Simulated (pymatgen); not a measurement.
# Two forms of KMn₄O₈ told apart by their powder lines

KMn₄O₈ is shown here in two structures: tetragonal I4/m with a = 9.776 Å and c = 2.915 Å, and monoclinic C2/m with a = 10.363 Å, b = 5.832 Å, c = 7.390 Å and β = 117.0°; both cells were computed by DFT. Both are simulations from the crystal structure: Mo Kα radiation (0.7107 Å), from 0° to 18°, kinematic theory, the atoms at rest. Lines under 2 % of the strongest are left out.

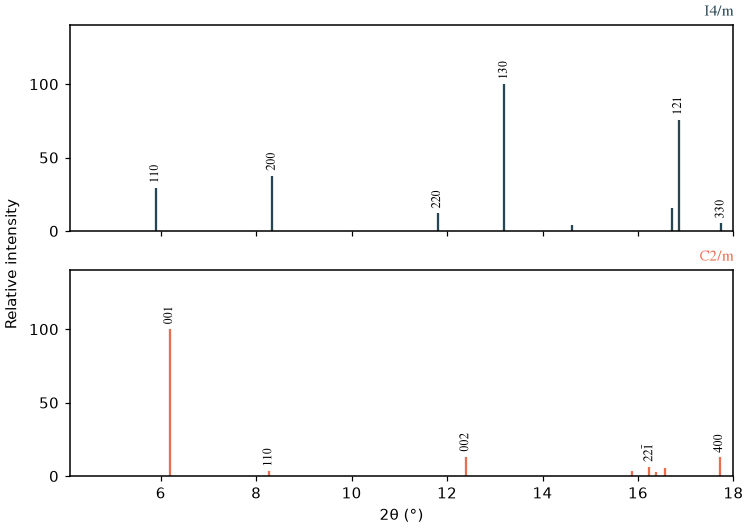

A line at 13.20° (100 %) points to I4/m: C2/m has none within 0.6° of it. The I4/m form takes 10.7 Å³ an atom, the C2/m form 15.3 Å³. The simulation doesn't tell which of the two is stable.

Wall times of the underlying runs (pymatgen, X-ray powder pattern, KMn4O8): 2 runs, 1.9 s each, on 1 thread of Arm Neoverse N1, shared host.
